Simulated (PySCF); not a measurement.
# HCl (hydrogen chloride) at PBE0/def2-TZVPPD

Aim: the vertical ionisation energy of HCl (hydrogen chloride) at PBE0/def2-TZVPPD, from 2 runs. The job is set up through a Python script.

The results are computed with PySCF 2.14.0.

4 further runs of the same task are left out: 4 set aside as unsound or not needed. Runs told in other sessions of the task aren't counted.

**The experiment to reproduce.**

NIST CCCBDB; in doubt, as an older value, an estimate or one at odds with other calculations quotes, for the gas: dipole moment 1.08 D.

The runs below are set against these values where they give the same quantity.

### 1 The structure to begin with

HCl: 2 atoms, total charge 0, spin state singlet. As SMILES, `Cl`. The shape is that of a PBE0-D4/def2-TZVP optimisation.

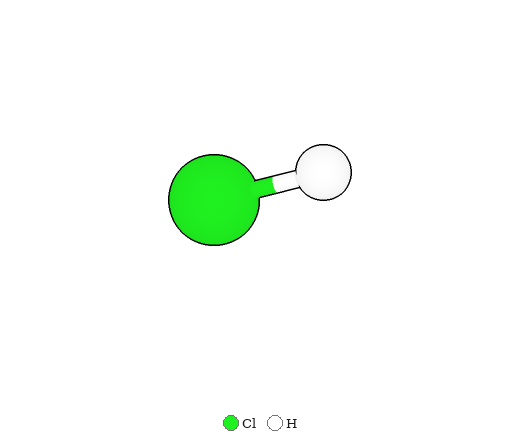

Viewed from a chosen angle; chlorine green, hydrogen white.

### 2 The energy at PBE0/def2-TZVPPD

Input file job.py:

```python
from pyscf import gto, dft

mol = gto.Mole()
mol.atom = 'Cl 0.546000 -0.178500 0.280800; H -0.546000 0.178500 -0.280800'
mol.verbose = 3
mol.basis = 'def2-tzvppd'
mol.charge = 0
mol.max_memory = 1860
mol.build()

calc0 = dft.RKS(mol)
calc0.xc = 'pbe0'
calc0.grids.level = 5
calc0.conv_tol = 1e-10
calc0.kernel()
if not calc0.converged:
    calc0 = calc0.newton().run(calc0.mo_coeff, calc0.mo_occ)

e_final = calc0.e_tot
print('E = %.10f Eh' % e_final)
```

Started as:

```console
$ OMP_NUM_THREADS=1 python job.py
```

Standard output:

```text
converged SCF energy = -460.666707317703
E = -460.6667073177 Eh
```

Wall time 2.9 s (1 thread of Arm Neoverse V1, shared host); peak memory 0.31 GiB.

### 3 The doublet cation, same level

Input file job.py:

```python
from pyscf import gto, dft

mol = gto.M(
    atom=[
    ('Cl', (0.546000, -0.178500, 0.280800)),
    ('H', (-0.546000, 0.178500, -0.280800)),
],
    max_memory=1860,
    spin=1,
    charge=1,
    basis='def2-tzvppd',
    verbose=4,
)

calc0 = dft.UKS(mol)
calc0.xc = 'pbe0'
calc0.grids.level = 5
calc0.conv_tol = 1e-10
calc0.kernel()
if not calc0.converged:
    calc0 = calc0.newton().run(calc0.mo_coeff, calc0.mo_occ)

e_final = calc0.e_tot
print('Final energy', e_final)
```

Started as:

```console
$ OMP_NUM_THREADS=1 python job.py
```

Standard output:

```text
PySCF version 2.14.0

[INPUT] num. atoms = 2
[INPUT] num. electrons = 17
[INPUT] charge = 1
[INPUT] spin (= nelec alpha-beta = 2S) = 1
[INPUT] symmetry False subgroup None
[INPUT] Mole.unit = angstrom
[INPUT] Symbol           X                Y                Z      unit          X                Y                Z       unit  Magmom
[INPUT]  1 Cl     0.546000000000  -0.178500000000   0.280800000000 AA    1.031790464013  -0.337316113235   0.530635095778 Bohr   0.0
[INPUT]  2 H     -0.546000000000   0.178500000000  -0.280800000000 AA   -1.031790464013   0.337316113235  -0.530635095778 Bohr   0.0

nuclear repulsion = 7.03477695309743
number of shells = 24
number of NR pGTOs = 91
number of NR cGTOs = 68
basis = def2-tzvppd
ecp = {}

[... 32 lines left out ...]
WARN: beta  nocc = 8  HOMO -0.379526778237399 >= LUMO -0.379526775225715
[... 38 lines left out ...]
converged SCF energy = -460.199811054262  <S^2> = 0.75475473  2S+1 = 2.0047491
Final energy -460.1998110542621
```

Run time: 5.1 s. Hardware: 1 thread of Arm Neoverse V1, shared host; peak memory 0.32 GiB.

### 4 What came out

Level: PBE0/def2-TZVPPD.

| quantity | value |
| --- | --- |
| singlet HCl: total energy | -460.66671 Eh |
| singlet HCl: dipole moment | 1.12 D |
| singlet HCl: HOMO energy | -9.50 eV |
| singlet HCl: LUMO energy | -0.11 eV |
| singlet HCl: HOMO–LUMO gap | 9.39 eV |
| doublet cation: total energy | -460.19981 Eh |
| doublet cation: HOMO energy (highest over α and β) | -19.41 eV |
| doublet cation: LUMO energy (lowest over α and β) | -15.87 eV |
| doublet cation: ⟨S²⟩ | 0.755 |
| vertical ionisation energy (to the doublet cation) | 12.705 eV |

In words: The vertical ionisation energy comes to 12.70 eV (1226 kJ/mol). The negative HOMO energy of the first species, 9.50 eV, lies 3.20 eV below that difference. At PBE0/def2-TZVPPD: The measured dipole moment is 1.08 D (NIST CCCBDB; in doubt, as an older value, an estimate or one at odds with other calculations); the computed value is 0.04 D (4 %) too high.
